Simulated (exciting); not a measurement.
# The F K edge of YOF from the Bethe–Salpeter equation

YOF, trigonal, space group R3̄m (No. 166), with a = 3.797 Å and c = 18.890 Å. The absorbing F atom has four Y at 2.41 to 2.47 Å, three F at 2.63 Å and three O at 2.64 Å as nearest neighbours. The all-electron program exciting solved the Bethe–Salpeter equation for the F K edge on LDA bands, with 38 empty bands on 3 × 3 × 3 k-points and a Lorentzian half width of 0.45 eV. The curves differ in how much of the interaction between the excited electron and the core hole they keep.

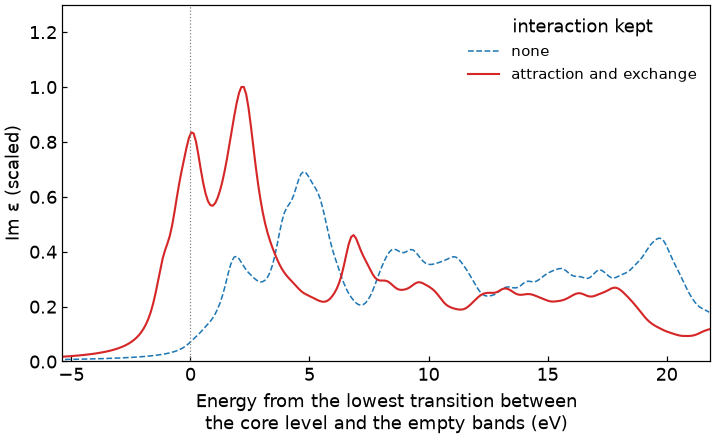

In the range drawn the curve without any interaction is highest at 4.8 eV, the one with the full interaction at 2.2 eV. Of the absorption drawn, the part below 3 eV rises from 11 to 41 %: the attraction between the electron and the hole moves weight down. The first bright line lies 1.2 eV below the plot's zero: there the electron is bound to the core hole, though the broadening merges the line with its neighbours. On 27 k-points such energies aren't converged. Fine structure above the first lines is partly a ripple of the mesh. Absolute edge energies aren't given, since Kohn–Sham levels miss them by far.

Values given without a source come from calculations.

Measured cost of this study's runs, whether or not they are used above (exciting, LDA, LAPW, YOF, 6 atoms, k-mesh 3×3×3), on shared hosts:

| run | empty bands | hardware | runs | wall time |
| --- | --- | --- | --- | --- |
| SCF | – | 2 MPI ranks of AMD EPYC 9R45 (Zen 5) | 2 | 34 to 36 s each |
| core-level BSE | 38 | 2 MPI ranks of AMD EPYC 9R45 (Zen 5) | 1 | 31 min |
| independent-particle core spectrum, from stored matrix elements | 38 | 2 threads of AMD EPYC 9R45 (Zen 5) | 1 | 1.5 s |

Each time is that of one step. Some steps read the files of earlier runs, which need not all be listed here.
